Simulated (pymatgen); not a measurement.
# Ca₃AlN₃: powder lines when the lattice is scaled

Ca₃AlN₃ (space group P2₁/c, No. 14); a = 6.863 Å, b = 6.113 Å, c = 9.783 Å and β = 93.8° (computed by DFT). Kinematic patterns for Co Kα₁ radiation (1.7890 Å), computed for this cell and for copies with all axes scaled by −1.0 % and +1.0 %.

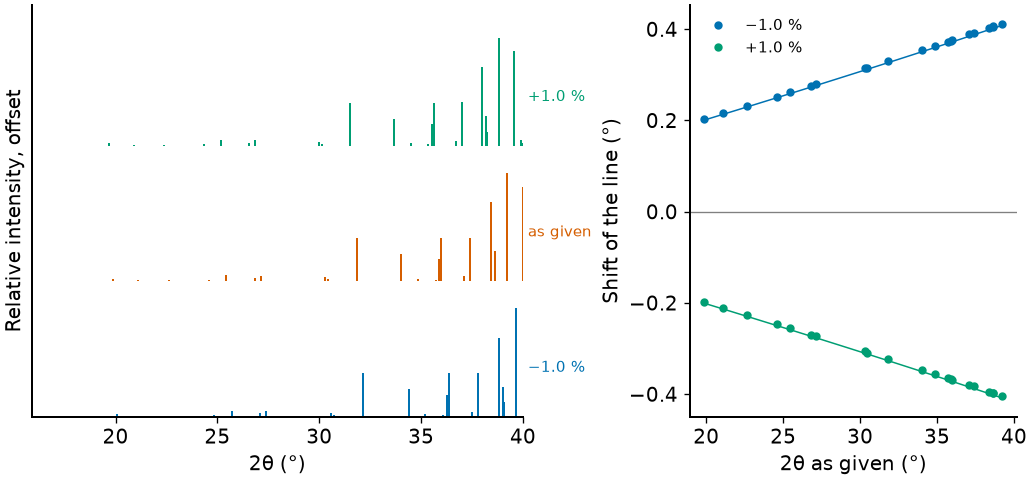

When every axis shrinks by 1.0 %, (011) at 19.88° moves by 0.20° and (121) at 39.23° by 0.41°. Differentiating Bragg's law gives Δ(2θ) = −2 tan θ · Δd/d (the curves on the right), so the same strain shifts lines at high angles most. That's why lattice constants are best taken from them. The structure is taken as given: this run doesn't tell whether it is the form that the compound takes at room conditions.

Run times and hardware (pymatgen, X-ray powder pattern, Ca3AlN3): 3 runs, 1.2 s each, on 1 thread of Arm Neoverse V2, shared host.
